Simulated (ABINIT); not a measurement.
# SnS2 (P-3m1): a self-consistent loop beyond G0W0, cycle by cycle, part 3 of 3

Wanted: G0W0 and self-consistent gaps of SnS2 (P-3m1), with the cost of the cycles.

ABINIT 10.8.3; PBE and many-body steps on it, plane waves. Known limits of the many-body steps: not at the basis limit; no spin-orbit coupling; coarse k mesh.

So far. Step 8 (evGW0, cycle 4): Against the cycle before, the gap moves by −0.003 eV. Step 11 (evGW, cycle 1): Against G0W0 in ABINIT (3×3×2 mesh, 194 bands, screening to 163.3 eV, Godby-Needs plasmon pole), the gap moves by +0.258 eV.

### Step 13. Screening, 3×3×2 mesh, 194 bands, screening to 163.3 eV

This step: RPA screening on PBE from quasiparticle energies, plane waves, norm-conserving pseudopotentials.

The input, run.abi:

```
acell 3*1.0 Angstrom
rprim 
  3.645599877581 0.000000028408 0.000000000000
  -1.822799963392 3.157182091815 0.000000000000
  0.000000000000 0.000000000000 5.893400000000
ntypat 2
znucl 50 16
natom 3
typat 1 2 2
xred 
  -0.000000000000 0.000000000000 0.000000000000
  0.333333333333 0.666666666667 0.252241545298
  0.666666666667 0.333333333333 0.747758454702
pp_dirpath "pseudos"
pseudos "Sn.upf, S.upf"
ecut 38
ngkpt 3 3 2
nshiftk 1
shiftk 0 0 0
kptopt 1
chksymbreak 0
istwfk *1
occopt 1
irdwfk 1
optdriver 3
nband 194
ecuteps 6
inclvkb 2
awtr 1
symchi 1
irdqps 1
gwcalctyp 10
nqptdm 5
qptdm 
  0.3333333333 0.0000000000 0.0000000000
  0.3333333333 0.3333333333 0.0000000000
  0.0000000000 0.0000000000 0.5000000000
  0.3333333333 0.0000000000 0.5000000000
  0.3333333333 0.3333333333 0.5000000000
indata_prefix "in"
outdata_prefix "out"
tmpdata_prefix "tmp"
```

The input, mrgscr.stdin:

```
2
merged
q0_SCR
out_SCR
1
```

Command:

```sh
OMP_NUM_THREADS=1 mpirun -n 8 abinit run.abi > log; mrgscr < mrgscr.stdin
```

Output:

```text
.Version 10.8.3 of ABINIT. v10.8.2 released Aug 2026.

 Symmetries : space group P-3 m 1 (#164); Bravais hP (primitive hexag.)
[... echo of the input left out ...]
== DATASET  1 ==================================================================
-   mpi_nproc: 8, omp_nthreads: 1 (-1 if OMP is not activated)

--- !DatasetInfo
iteration_state: {dtset: 1, }
dimensions: {natom: 3, nkpt: 6, mband: 194, nsppol: 1, nspinor: 1, nspden: 1, mpw: 5179, }
cutoff_energies: {ecut:  38.0, pawecutdg:  -1.0, }
[...]
q-point number  1        q = ( 0.333333, 0.000000, 0.000000) [r.l.u.]
--------------------------------------------------------------------------------
[... chi0 elements left out ...]
  Average fulfillment of the sum rule on Im[epsilon] for q-point    2 :     81.27  [%]

--------------------------------------------------------------------------------
  q-point number  2        q = ( 0.333333, 0.333333, 0.000000) [r.l.u.]
--------------------------------------------------------------------------------
[... chi0 elements left out ...]
  Average fulfillment of the sum rule on Im[epsilon] for q-point    3 :     78.84  [%]

 [... 3 further q-points ...]
```

Elapsed: 22 s, on 8 MPI ranks of Intel Xeon Platinum 8259CL at 2.50GHz (Skylake/Cascade Lake), shared host; peak memory 1.5 GiB.

This step gave:

- plasma frequency: 26.29 eV
- plane waves in the screening matrix: 313

This screening reads the quasiparticle levels of the cycle before.

### Step 14. evGW, cycle 2

This step: evGW on PBE, plane waves, norm-conserving pseudopotentials.

Edit run.abi of step 13 so:

```diff
@@ -24,12 +24,10 @@
 irdwfk 1
-optdriver 3
+optdriver 4
 nband 194
-ecuteps 6
-inclvkb 2
-awtr 1
-symchi 1
-irdqps 1
 gwcalctyp 10
-nqptdm 5
-qptdm 
+ecutsigx 38
+symsigma 1
+nkptgw 6
+kptgw 
+  0.0000000000 0.0000000000 0.0000000000
   0.3333333333 0.0000000000 0.0000000000
@@ -39,2 +37,13 @@
   0.3333333333 0.3333333333 0.5000000000
+bdgw 
+  12 21
+  12 21
+  12 21
+  12 21
+  12 21
+  12 21
+ecuteps 6
+irdscr 1
+ppmodel 1
+irdqps 1
 indata_prefix "in"
```

Command:

```sh
OMP_NUM_THREADS=1 mpirun -n 8 abinit run.abi > log
```

Output:

```text
.Version 10.8.3 of ABINIT. v10.8.2 released Aug 2026.

 Symmetries : space group P-3 m 1 (#164); Bravais hP (primitive hexag.)
[... echo of the input left out ...]
== DATASET  1 ==================================================================
-   mpi_nproc: 8, omp_nthreads: 1 (-1 if OMP is not activated)

--- !DatasetInfo
iteration_state: {dtset: 1, }
dimensions: {natom: 3, nkpt: 6, mband: 194, nsppol: 1, nspinor: 1, nspden: 1, mpw: 5179, }
cutoff_energies: {ecut:  38.0, pawecutdg:  -1.0, }
[...]
.  kptgw no:  4; Maximum DeltaE = (  -0.002  -0.002) for band index:  1
.  kptgw no:  5; Maximum DeltaE = (  -0.004  -0.000) for band index:  4
.  kptgw no:  6; Maximum DeltaE = (  -0.009  -0.000) for band index:  1

== END DATASET(S) ==============================================================
================================================================================

 -outvars: echo values of variables after computation  --------
           etotal      0.0000000000E+00
            nband         194
             nkpt           6
          spgroup         164
 [... the other variables as echoed above ...]

 Calculation completed.
```

The job ended after 84 s (8 MPI ranks; peak memory 2 GiB).

Numbers from this step:

```
quasiparticle gap on the mesh                         : 3.024 eV
gap of the density functional on the mesh             : 1.876 eV
k of the valence top                                  : 0, 0, 0
k of the conduction bottom                            : 0.3333, 0, 0.5
least direct quasiparticle gap on the computed points : 3.110 eV
```

Against the cycle before, the gap moves by +0.005 eV.

### Step 15. Side by side

Times are wall times on 8 MPI ranks of Intel Xeon Platinum 8259CL at 2.50GHz (Skylake/Cascade Lake), shared host, good to a factor of about two. A run's time includes the screening step that it read.

| run | mesh | bands | screening cutoff (eV) | DFT gap (eV) | gap on the mesh (eV) | direct (eV) | ε∞ used | time |
| --- | --- | --- | --- | --- | --- | --- | --- | --- |
| G0W0 | 3×3×2 | 194 | 163.3 | 1.876 | 2.761 | 2.834 | 11.39 | 45 s |
| evGW0, cycle 1 | 3×3×2 | 194 | 163.3 | 1.876 | 3.012 | 3.091 | 11.39 | 2 min |
| evGW0, cycle 2 | 3×3×2 | 194 | 163.3 | 1.876 | 2.854 | 2.935 | 11.39 | 1.9 min |
| evGW0, cycle 3 | 3×3×2 | 194 | 163.3 | 1.876 | 2.876 | 2.956 | 11.39 | 2 min |
| evGW0, cycle 4 | 3×3×2 | 194 | 163.3 | 1.876 | 2.873 | 2.953 | 11.39 | 1.8 min |
| evGW, cycle 1 | 3×3×2 | 194 | 163.3 | 1.876 | 3.019 | 3.103 | 9.32 | 1.9 min |
| evGW, cycle 2 | 3×3×2 | 194 | 163.3 | 1.876 | 3.024 | 3.110 | 9.09 | 2 min |

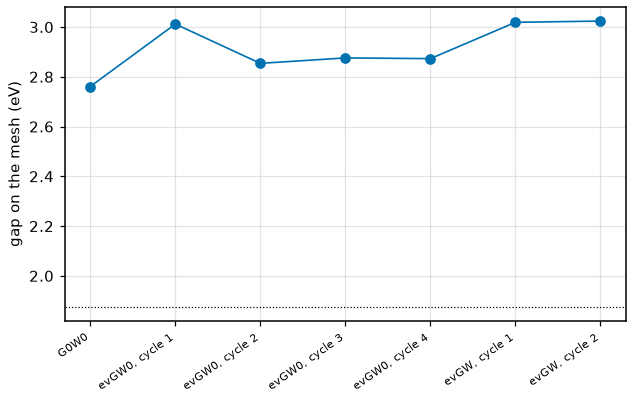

The gap through the cycles; the dotted line is the starting gap.

### Step 16. Summary of results

```json
{"G0W0": "2.761 eV", "evGW0, cycle 1": "3.012 eV", "evGW0, cycle 2": "2.854 eV", "evGW0, cycle 3": "2.876 eV", "evGW0, cycle 4": "2.873 eV", "evGW, cycle 1": "3.019 eV", "evGW, cycle 2": "3.024 eV", "known limits": "not at the basis limit; no spin-orbit coupling; coarse k mesh"}
```

**Reading.** Only the bands that the input lists are updated; the others, empty or deep, keep the functional's energies or take a rigid shift. The evGW loop starts from the last levels of evGW0, so its cycles and time come on top of those. evGW0 ends at 2.87 eV, +0.11 eV from G0W0, after 4 cycles that took 5.7 min beside the first screening; the last moved the gap by 0.003 eV. evGW ends at 3.02 eV, +0.26 eV from G0W0, after 2 cycles that took 3.9 min beside the first screening; the last moved the gap by 0.005 eV. The first cycle of evGW0 takes the full correction, without the factor Z, so it overshoots the one-shot value. Bands and cutoff are finite, so the gap is not at the basis limit. The miss can reach some tenths of an eV and take either sign; the mesh is an error of its own. A denser mesh or path gives a starting gap of 1.38 eV: the GW mesh misses a band edge, so its gaps are not the fundamental one. The 3×3×2 mesh is coarse for this cell, which bears on the long-range parts of exchange and screening. In the updated screening the q = 0 part is built from Kohn-Sham bands under a rigid shift, the other q from the quasiparticle levels. The many-body steps are scalar-relativistic: spin-orbit coupling is not in them.

[Paths, hosts, dates, memory and timing lines, banners, echoed tables and standing remarks are left out of the program output.]

[Logs are printed without paths, hosts, clocks, repeated set-up lines and the standing remarks that a program may print on its own settings, such as how far it seeks lower states.]

[Runs of the session that timed out or met a known fault of the program may be left out.]

[Hosts, paths, dates, database ids (printed as entryN), source tags and the programs' standing remarks are cut or masked in the printed files.]

[G0W0 gaps are taken among the corrected bands and points alone; a level outside them can change the order at an edge.]

[Where the unnamed code stands beside ABINIT at settings called matched, ABINIT's density can come from a denser mesh and the files from another edition; pairs whose starting gaps differed by over 0.03 eV were left out, so agreement reads better than it is.]
